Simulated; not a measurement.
# Neighbours in Mg, shell by shell

Mg, cubic, space group Im3̄m (No. 229), with a = 3.557 Å. Cell and atoms were relaxed with PBEsol.

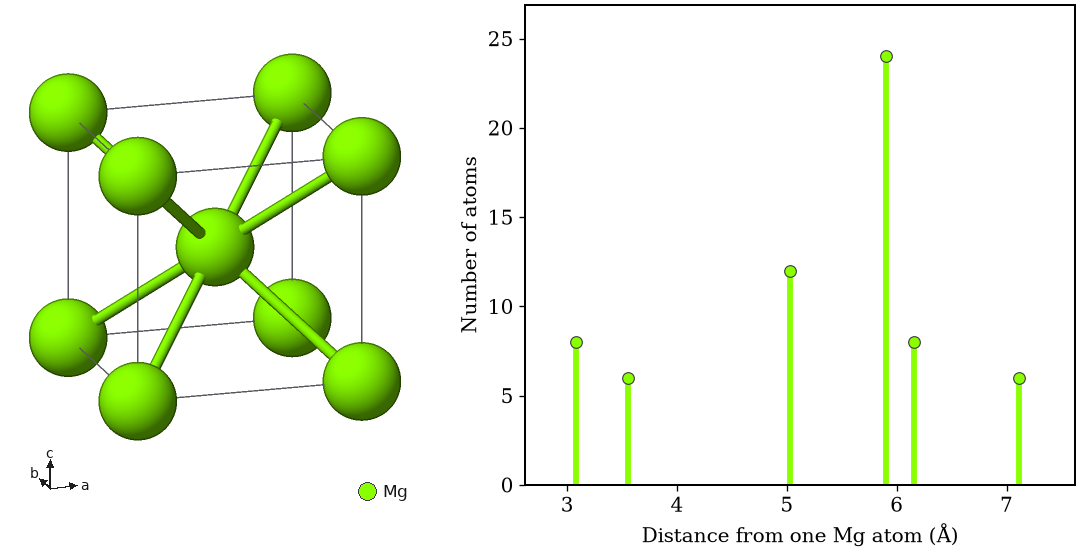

Counting outward from one Mg, the atoms come in shells: 8 Mg at 3.08 Å, 6 Mg at 3.56 Å, 12 Mg at 5.03 Å and 24 Mg at 5.90 Å. Eight nearest neighbours with six more only 15 % farther out mark a body-centred cubic lattice. These are the distances at which a pair distribution function of the crystal peaks.

| distance (Å) | element | atoms |
| --- | --- | --- |
| 3.081 | Mg | 8 |
| 3.557 | Mg | 6 |
| 5.031 | Mg | 12 |
| 5.899 | Mg | 24 |
| 6.162 | Mg | 8 |
| 7.115 | Mg | 6 |

Mg normally takes another structure (P6₃/mmc).

Measured cost: 3.2 s on 4 threads of Arm Neoverse V2, shared host (cell relaxation, PBEsol, Mg, 1 atom, k-mesh 16×16×16, cutoff 1142.9 eV).
